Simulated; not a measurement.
**Single-point calculation of CH$_{3}$AlN (charge −1)**

CH$_{3}$AlN, charge −1, computed with RKS B3LYP-D4/def2-TZVPPD.

The geometry comes from this level: PBE0-D4/def2-TZVPD.

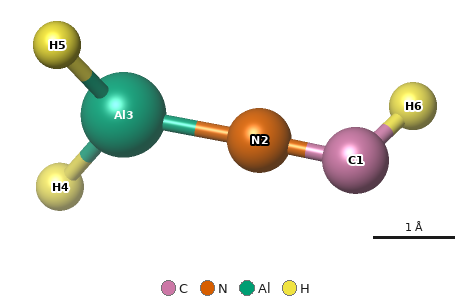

**Figure 1.** The structure as given in the input (ball-and-stick view, seen at a tilt; atoms are numbered from 1 in the order of the input). Sticks mark near contacts. Bond lengths as drawn: Al–H 1.61 Å, Al–N 1.75 Å, C–H 1.13 Å and C–N 1.25 Å.

Summary

| quantity | value |
| --- | --- |
| outcome | converged |
| total energy | −9173.8969 eV |
| mean-field energy | −9173.7148 eV |
| dispersion energy | −0.1821 eV |
| SCF solution under orbital rotations | stable |
| hardware | 2 threads of Arm Neoverse V2, 23 GiB of memory available, shared host |
| wall time | 2.1 s (CPU time 4 s) |
| peak memory | 0.29 GiB |

The input
```yaml
crystal:
  periodic: [false, false, false]
  atoms:
    - {symbol: C, position_ang: [0.790107, 1.144795, 1.165161]}
    - {symbol: N, position_ang: [0.338423, 0.392534, 0.279005]}
    - {symbol: Al, position_ang: [-0.266988, -0.650457, -0.989654]}
    - {symbol: H, position_ang: [-1.202103, -0.027069, -2.138692]}
    - {symbol: H, position_ang: [0.430351, -2.078120, -1.232582]}
    - {symbol: H, position_ang: [0.209409, 1.109375, 2.133014]}
basis:
  gaussian: {orbitals: "def2-TZVPPD.json"}
total_charge: -1
hamiltonian: {xc: {name: B3LYP}, dispersion: d4}
```

Run as:
```bash
dft run in.yaml --threads 2 --pin off --events-out ev --progress --plain --max-ram 4352MiB
```

Output
```
Functional definition: B3LYP
  name "B3LYP"
  cite "Stephens, Devlin, Chabalowski & Frisch, J. Phys. Chem. 98, 11623 (1994) doi:10.1021/j100096a001"
  cite "Becke, Phys. Rev. A 38, 3098 (1988) doi:10.1103/PhysRevA.38.3098"
  cite "Lee, Yang & Parr, Phys. Rev. B 37, 785 (1988) doi:10.1103/PhysRevB.37.785"
  cite "Vosko, Wilk & Nusair, Can. J. Phys. 58, 1200 (1980) doi:10.1139/p80-159"
  parameter a0 = 0.2
  parameter ax = 0.72
  parameter ac = 0.81
  exchange = (1 - a0 - ax)*slater_x + ax*b88_x + a0*exact_x
  correlation = (1 - ac)*vwn_rpa_c + ac*lyp_c
838 factors; their error is unknown
mean field evaluation 1: about -9171.5349 eV, gradient 2.8e1 eV
mean field evaluation 2: about -9160.8678 eV, gradient 6.0e1 eV
mean field evaluation 4: about -9173.6351 eV, gradient 4.5e0 eV
mean field evaluation 8: about -9173.6990 eV, gradient 1.3e-1 eV
mean field evaluation 16: about -9173.7145 eV, gradient 7.2e-5 eV
mean field -9173.71452340 eV, -337.1277905677 hartree, gradient 7.2e-5 eV, S^2 0.000000; 0 other end points of the search recorded, 0 dependent functions left out
reference -9173.71478555 eV, -337.1278002017 hartree; 15, 15 occupied and 158, 158 virtual orbitals, 838 factors
Total energy: -9173.89685310 eV, -337.1344910609 hartree
```
